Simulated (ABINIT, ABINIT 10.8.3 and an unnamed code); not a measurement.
## Do two plane-wave codes agree on CdBr2 (P6_3mc)?

Wanted: a cross-check of GW on CdBr2 (P6_3mc) between programs and kinds of potentials.

Calculated with ABINIT 10.8.3 and the unnamed code; LDA and many-body steps on it, plane waves.

The database entry behind the starting cell has ideal inner coordinates that were not refined, so it need not match the best structure at ambient conditions.

## 1. The structure

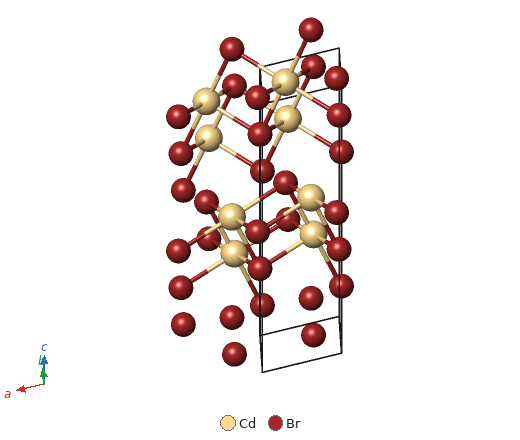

The cell as given, from a free direction (cadmium orange, bromine red). 2×2×1 cells are drawn. Bonds to atoms that aren't drawn are left out. Some periodic images of atoms are drawn too.

Coordinates:

```cif
data_structure
_symmetry_space_group_name_H-M 'P6_3mc'
_symmetry_Int_Tables_number 186
_cell_length_a 3.9850
_cell_length_b 3.9850
_cell_length_c 12.5610
_cell_angle_alpha 90.000
_cell_angle_beta 90.000
_cell_angle_gamma 120.000
_cell_volume 172.75
loop_
_atom_site_label
_atom_site_type_symbol
_atom_site_symmetry_multiplicity
_atom_site_Wyckoff_symbol
_atom_site_fract_x
_atom_site_fract_y
_atom_site_fract_z
_atom_site_occupancy
Cd1 Cd 2 b 0.33333 0.66667 0.37500 1
Br1 Br 2 b 0.33333 0.66667 0.00000 1
Br2 Br 2 a 0.00000 0.00000 0.25000 1
```

The cell and positions come from the Crystallography Open Database and are kept as given unless a step says otherwise.

## 2. Empty states on the mesh, 3×3×1 mesh, 380 bands

This step: ABINIT 10.8.3; DFT, LDA, plane waves, norm-conserving pseudopotentials.

The sums over transitions need many empty states on a uniform mesh; this step solves for them.

run.abi reads:

```
acell 3*1.0 Angstrom
rprim 
  3.985000000011 -0.000000000003 0.000000000000
  -1.992500000003 3.451111234092 0.000000000000
  0.000000000000 0.000000000000 12.561000000000
ntypat 2
znucl 48 35
natom 6
typat 1 1 2 2 2 2
xred 
  0.333333333333 0.666666666667 0.375000000000
  0.666666666667 0.333333333333 0.875000000000
  0.333333333333 0.666666666667 0.000000000000
  0.666666666667 0.333333333333 0.500000000000
  0.000000000000 0.000000000000 0.250000000000
  0.000000000000 0.000000000000 0.750000000000
pp_dirpath "pseudos"
pseudos "Cd.upf, Br.upf"
ecut 47
ngkpt 3 3 1
nshiftk 1
shiftk 0 0 0
kptopt 1
chksymbreak 0
iscf -2
irdden 1
istwfk *1
nband 380
nbdbuf 34
tolwfr 1e-09
nstep 60
prtvol 0
indata_prefix "in"
outdata_prefix "out"
tmpdata_prefix "tmp"
```

Launch:

```bash
> OMP_NUM_THREADS=2 mpirun -n 3 abinit run.abi > log
```

Numbers of over 12 decimals in the logs are rounded to 6 here.

The log of the run:

```text
.Version 10.8.3 of ABINIT. v10.8.2 released Aug 2026.

 Symmetries : space group P6_3 m c (#186); Bravais hP (primitive hexag.)
[... echo of the input left out ...]
== DATASET  1 ==================================================================
-   mpi_nproc: 3, omp_nthreads: 2 (-1 if OMP is not activated)

--- !DatasetInfo
iteration_state: {dtset: 1, }
dimensions: {natom: 6, nkpt: 3, mband: 380, nsppol: 1, nspinor: 1, nspden: 1, mpw: 18043, }
cutoff_energies: {ecut:  47.0, pawecutdg:  -1.0, }
[...]
3.20569    3.20570    3.21435    3.22087    3.22228    3.23043    3.23165    3.24130
   3.24142    3.24196    3.24265    3.24730    3.24751    3.24913    3.24947    3.25106
   3.25150    3.25303    3.27299    3.27468
 prteigrs : prtvol=0 or 1, do not print more k-points.

== END DATASET(S) ==============================================================
================================================================================

 -outvars: echo values of variables after computation  --------
            nband         380
             nkpt           3
          spgroup         186
 [... the other variables as echoed above ...]

 Calculation completed.
```

Run time: 5.9 min. Hardware: 3 MPI ranks of Arm Neoverse V2, shared host; peak memory 0.71 GiB; 28 min of CPU time.

Numbers from this step:

| Property | Result |
| --- | --- |
| gap | 2.527 eV |
| k of the valence top | 0, 0, 0 |
| k of the conduction bottom | 0, 0, 0 |
| least direct gap | 2.527 eV |
| k points computed | 3 |
| lowest point of the top converged band, above the valence top | 80.8064 eV |

On this mesh the gap is 2.527 eV.

The density comes from a self-consistent run that is not shown.

## 3. Screening, 3×3×1 mesh, 161 bands, screening to 141.5 eV

The RPA dielectric matrix is built and inverted for each q.

This step: RPA screening on LDA, plane waves, norm-conserving pseudopotentials.

run.abi, as its differences from that of step 2:

```diff
@@ -24,10 +24,11 @@
 chksymbreak 0
-iscf -2
-irdden 1
 istwfk *1
-nband 380
-nbdbuf 34
-tolwfr 1e-09
-nstep 60
-prtvol 0
+occopt 1
+irdwfk 1
+optdriver 3
+nband 161
+ecuteps 5.2
+inclvkb 2
+awtr 1
+symchi 1
 indata_prefix "in"
```

Launch:

```bash
> OMP_NUM_THREADS=1 mpirun -n 8 abinit run.abi > log
```

The log of the run:

```text
.Version 10.8.3 of ABINIT. v10.8.2 released Aug 2026.

 Symmetries : space group P6_3 m c (#186); Bravais hP (primitive hexag.)
[... echo of the input left out ...]
== DATASET  1 ==================================================================
-   mpi_nproc: 8, omp_nthreads: 1 (-1 if OMP is not activated)

--- !DatasetInfo
iteration_state: {dtset: 1, }
dimensions: {natom: 6, nkpt: 3, mband: 161, nsppol: 1, nspinor: 1, nspden: 1, mpw: 18043, }
cutoff_energies: {ecut:  47.0, pawecutdg:  -1.0, }
electrons: {nelect:   6.80000000E+01, charge:   0.00000000E+00, occopt:   1.00000000E+00, tsmear:   1.00000000E-02, }

 SCREENING: Calculation of the susceptibility and dielectric matrices

 Based on a program developped by R.W. Godby, V. Olevano, G. Onida, and L. Reining.
 Incorporated in ABINIT by V. Olevano, G.-M. Rignanese, and M. Torrent.
.Using double precision arithmetic ; gwpc =  8

[... cell and pseudopotentials left out ...]
--------------------------------------------------------------------------------

 ==== K-mesh for the wavefunctions ====
 Number of points in the irreducible wedge :     3
[... list of points left out ...]
 Together with 12 symmetry operations and time-reversal symmetry
 yields     9 points in the full Brillouin Zone.

 ==== Q-mesh for the screening function ====
 Number of points in the irreducible wedge :     3
[... list of points left out ...]
 Together with 12 symmetry operations and time-reversal symmetry
 yields     9 points in the full Brillouin Zone.

 setmesh: FFT mesh size selected  =    27x   27x  100
          total number of points  =        72900

 vcoul_init : cutoff-mode = AUXILIARY_FUNCTION
 q-points for optical limit:   1
     1)      0.000010    0.000020    0.000030

- screening: taking advantage of time-reversal symmetry
- Maximum band index for partially occupied states nbvw = 34
- Remaining bands to be divided among processors   nbcw = 127
- Number of bands treated by each node ~15

 Number of electrons calculated from density =   68.0000; Expected =   68.0000
 average of density, n =  0.058331
 r_s =    1.5996
 omega_plasma =   23.2973 [eV]

 calculating chi0 at frequencies [eV] :
  1    0.000000E+00    0.000000E+00
  2    0.000000E+00    2.329732E+01

--------------------------------------------------------------------------------
  q-point number  1        q = ( 0.000000, 0.000000, 0.000000) [r.l.u.]
--------------------------------------------------------------------------------
[... chi0 elements left out ...]
 For q-point:  0.000010 0.000020 0.000030
  dielectric constant =   5.3615
  dielectric constant without local fields =   6.0977

  Average fulfillment of the sum rule on Im[epsilon] for q-point    1 :     59.83  [%]
[... wings left out ...]
  q-point number  2        q = ( 0.333333, 0.000000, 0.000000) [r.l.u.]
--------------------------------------------------------------------------------
[... chi0 elements left out ...]
  Average fulfillment of the sum rule on Im[epsilon] for q-point    2 :     58.18  [%]

 [... 1 further q-points ...]
```

The job ended after 39 s (8 MPI ranks; peak memory 3.3 GiB; 5.2 min of CPU time).

Numbers from this step:

```yaml
eps_infinity_with_local_fields_on_this_mesh_along_the_program_s_q_direction: 5.362
the_same_without_local_fields: 6.098
plasma_frequency: 23.30 eV
plane_waves_in_the_screening_matrix: 649
```

Local fields lower ε∞ by 12 %. On a Γ-centred mesh this coarse the value itself is usually too large, while a short band sum pulls it down.

## 4. ABINIT, norm-conserving, Godby-Needs plasmon pole

The self-energy is evaluated for the states that the input lists, and the levels follow from it, in one-shot runs by the linearised quasiparticle equation.

This step: G0W0 on LDA, plane waves, norm-conserving pseudopotentials.

run.abi, as its differences from that of step 3:

```diff
@@ -27,8 +27,15 @@
 irdwfk 1
-optdriver 3
+optdriver 4
 nband 161
+gwcalctyp 0
+ecutsigx 47
+symsigma 1
+nkptgw 1
+kptgw 
+  0.0000000000 0.0000000000 0.0000000000
+bdgw 
+  33 36
 ecuteps 5.2
-inclvkb 2
-awtr 1
-symchi 1
+irdscr 1
+ppmodel 1
 indata_prefix "in"
```

The log of the run:

```text
.Version 10.8.3 of ABINIT. v10.8.2 released Aug 2026.

 Symmetries : space group P6_3 m c (#186); Bravais hP (primitive hexag.)
[... echo of the input left out ...]
== DATASET  1 ==================================================================
-   mpi_nproc: 8, omp_nthreads: 1 (-1 if OMP is not activated)

--- !DatasetInfo
iteration_state: {dtset: 1, }
dimensions: {natom: 6, nkpt: 3, mband: 161, nsppol: 1, nspinor: 1, nspden: 1, mpw: 18043, }
cutoff_energies: {ecut:  47.0, pawecutdg:  -1.0, }
electrons: {nelect:   6.80000000E+01, charge:   0.00000000E+00, occopt:   1.00000000E+00, tsmear:   1.00000000E-02, }

 SIGMA: Calculation of the GW corrections

 Based on a program developped by R.W. Godby, V. Olevano, G. Onida, and L. Reining.
 Incorporated in ABINIT by V. Olevano, G.-M. Rignanese, and M. Torrent.
.Using double precision arithmetic ; gwpc =  8

[... cell and pseudopotentials left out ...]
--------------------------------------------------------------------------------

 ==== K-mesh for the wavefunctions ====
 Number of points in the irreducible wedge :     3
[... list of points left out ...]
 Together with 12 symmetry operations and time-reversal symmetry
 yields     9 points in the full Brillouin Zone.

 ==== Q-mesh for screening function ====
 Number of points in the irreducible wedge :     3
[... list of points left out ...]
 Together with 12 symmetry operations and time-reversal symmetry
 yields     9 points in the full Brillouin Zone.

 vcoul_init : cutoff-mode = AUXILIARY_FUNCTION
 q-points for optical limit:   1
     1)      0.000010    0.000020    0.000030
 setmesh: FFT mesh size selected  =    45x   45x  150
          total number of points  =       303750

 Number of electrons calculated from density =   68.0000; Expected =   68.0000
 average of density, n =  0.058331
 r_s =    1.5996
 omega_plasma =   23.2973 [eV]

 === KS Band Gaps ===
  >>>> For spin  1
   Minimum direct gap =   2.5271 [eV], located at k-point      :   0.0000  0.0000  0.0000
   Fundamental gap    =   2.5271 [eV], Top of valence bands at :   0.0000  0.0000  0.0000
                                       Bottom of conduction at :   0.0000  0.0000  0.0000
 SIGMA fundamental parameters:
 PLASMON POLE MODEL  1
 number of plane-waves for SigmaX                18043
 number of plane-waves for SigmaC and W            649
 number of plane-waves for wavefunctions         18043
 number of bands                                   161
 number of independent spin polarizations            1
 number of spinorial components                      1
 number of k-points in IBZ                           3
 number of q-points in IBZ                           3
 number of symmetry operations                      12
 number of k-points in BZ                            9
 number of q-points in BZ                            9
 number of frequencies for dSigma/dE                 9
 frequency step for dSigma/dE [eV]                0.25
 number of omega for Sigma on real axis              0
 max omega for Sigma on real axis  [eV]           0.00
 zcut for avoiding poles [eV]                     0.10

 EPSILON^-1 parameters (SCR file):
 dimension of the eps^-1 matrix on file            649
 dimension of the eps^-1 matrix used               649
 number of plane-waves for wavefunctions         18043
 number of bands                                   161
 number of q-points in IBZ                           3
 number of frequencies                               2
 number of real frequencies                          1
 number of imag frequencies                          1

 matrix elements of self-energy operator (all in [eV])

 Perturbative Calculation

--- !SelfEnergy_ee
iteration_state: {dtset: 1, }
kpoint     : [   0.000,    0.000,    0.000, ]
spin       : 1
KS_gap     :    2.527
QP_gap     :    4.294
Delta_QP_KS:    1.767
data: !SigmaeeData |
     Band     E0 <VxcDFT>   SigX SigC(E0)      Z dSigC/dE  Sig(E)    E-E0       E
       33   1.953 -14.386 -18.109   2.862   0.794  -0.259 -15.070  -0.684   1.268
       34   1.953 -14.386 -18.109   2.862   0.794  -0.259 -15.070  -0.684   1.268
       35   4.480 -11.189  -6.791  -3.084   0.824  -0.214 -10.107   1.082   5.562
       36   5.830 -12.769  -8.237  -3.036   0.814  -0.229 -11.551   1.218   7.048

== END DATASET(S) ==============================================================
================================================================================

 -outvars: echo values of variables after computation  --------
           etotal      0.0000000000E+00
            nband         161
             nkpt           3
          spgroup         186
 [... the other variables as echoed above ...]

 Calculation completed.
```

Run time: 8.5 s. Hardware: 8 MPI ranks; peak memory 2.1 GiB; 67 s of CPU time.

Numbers from this step:

```
G0W0 gap on the points computed              : 4.294 eV
starting gap on the mesh                     : 2.527 eV
k of the valence top                         : 0, 0, 0
k of the conduction bottom                   : 0, 0, 0
Z at the valence top                         : 0.794
Z at the conduction bottom                   : 0.824
least direct G0W0 gap on the computed points : 4.294 eV
```

The gap on the mesh goes from 2.53 eV to 4.29 eV, a correction of +1.77 eV.

## 5. Screening, 3×3×1 mesh, 161 bands, screening to 141.5 eV

This step: RPA screening on LDA, plane waves, norm-conserving pseudopotentials.

run.abi, as its differences from that of step 4:

```diff
@@ -27,15 +27,14 @@
 irdwfk 1
-optdriver 4
+optdriver 3
 nband 161
-gwcalctyp 0
-ecutsigx 47
-symsigma 1
-nkptgw 1
-kptgw 
-  0.0000000000 0.0000000000 0.0000000000
-bdgw 
-  33 36
 ecuteps 5.2
-irdscr 1
-ppmodel 1
+inclvkb 2
+awtr 1
+symchi 1
+gwcalctyp 2
+nfreqre 16
+freqremax 40 eV
+nfreqim 8
+spmeth 1
+nomegasf 120
 indata_prefix "in"
```

The log of the run:

```text
.Version 10.8.3 of ABINIT. v10.8.2 released Aug 2026.

 Symmetries : space group P6_3 m c (#186); Bravais hP (primitive hexag.)
[... echo of the input left out ...]
== DATASET  1 ==================================================================
-   mpi_nproc: 8, omp_nthreads: 1 (-1 if OMP is not activated)

--- !DatasetInfo
iteration_state: {dtset: 1, }
dimensions: {natom: 6, nkpt: 3, mband: 161, nsppol: 1, nspinor: 1, nspden: 1, mpw: 18043, }
cutoff_energies: {ecut:  47.0, pawecutdg:  -1.0, }
electrons: {nelect:   6.80000000E+01, charge:   0.00000000E+00, occopt:   1.00000000E+00, tsmear:   1.00000000E-02, }

 SCREENING: Calculation of the susceptibility and dielectric matrices

 Based on a program developped by R.W. Godby, V. Olevano, G. Onida, and L. Reining.
 Incorporated in ABINIT by V. Olevano, G.-M. Rignanese, and M. Torrent.
.Using double precision arithmetic ; gwpc =  8

[... cell and pseudopotentials left out ...]
--------------------------------------------------------------------------------

 ==== K-mesh for the wavefunctions ====
 Number of points in the irreducible wedge :     3
[... list of points left out ...]
 Together with 12 symmetry operations and time-reversal symmetry
 yields     9 points in the full Brillouin Zone.

 ==== Q-mesh for the screening function ====
 Number of points in the irreducible wedge :     3
[... list of points left out ...]
 Together with 12 symmetry operations and time-reversal symmetry
 yields     9 points in the full Brillouin Zone.

 setmesh: FFT mesh size selected  =    27x   27x  100
          total number of points  =        72900

 vcoul_init : cutoff-mode = AUXILIARY_FUNCTION
 q-points for optical limit:   1
     1)      0.000010    0.000020    0.000030

- screening: taking advantage of time-reversal symmetry
- Maximum band index for partially occupied states nbvw = 34
- Remaining bands to be divided among processors   nbcw = 127
- Number of bands treated by each node ~15

 Number of electrons calculated from density =   68.0000; Expected =   68.0000
 average of density, n =  0.058331
 r_s =    1.5996
 omega_plasma =   23.2973 [eV]

 calculating chi0 at frequencies [eV] :
  1    0.000000E+00    0.000000E+00
  2    2.666667E+00    0.000000E+00
  3    5.333333E+00    0.000000E+00
[...]
23    0.000000E+00    5.933423E+01
 24    0.000000E+00    8.354323E+01

--------------------------------------------------------------------------------
  q-point number  1        q = ( 0.000000, 0.000000, 0.000000) [r.l.u.]
--------------------------------------------------------------------------------
[... chi0 elements left out ...]
  [... further frequencies ...]

 No. of calculated frequencies >  15, stop printing
 For q-point:  0.000010 0.000020 0.000030
  dielectric constant =   5.4664
  dielectric constant without local fields =   6.2184

  Average fulfillment of the sum rule on Im[epsilon] for q-point    1 :     59.83  [%]
[... wings left out ...]
  q-point number  2        q = ( 0.333333, 0.000000, 0.000000) [r.l.u.]
--------------------------------------------------------------------------------
[... chi0 elements left out ...]
  [... further frequencies ...]

 No. of calculated frequencies >  15, stop printing
  Average fulfillment of the sum rule on Im[epsilon] for q-point    2 :     58.19  [%]

 [... 1 further q-points ...]
```

The job ended after 63 s (8 MPI ranks; peak memory 9 GiB).

Numbers from this step:

```
ε∞ with local fields, on this mesh, along the program's q direction : 5.466
the same without local fields                                       : 6.218
plasma frequency                                                    : 23.30 eV
plane waves in the screening matrix                                 : 649
```

[end of part 1 of 2]

[Paths, hosts, dates, memory and timing lines, banners, echoed tables and standing remarks are left out of the program output.]

[Logs are printed without paths, hosts, clocks, repeated set-up lines and the standing remarks that a program may print on its own settings, such as how far it seeks lower states.]

[Runs of the session that timed out or met a known fault of the program may be left out.]

[Hosts, paths, dates, database ids (printed as entryN), source tags and the programs' standing remarks are cut or masked in the printed files.]

[G0W0 gaps are taken among the corrected bands and points alone; a level outside them can change the order at an edge.]

[Where the unnamed code stands beside ABINIT at settings called matched, ABINIT's density can come from a denser mesh and the files from another edition; pairs whose starting gaps differed by over 0.03 eV were left out, so agreement reads better than it is.]
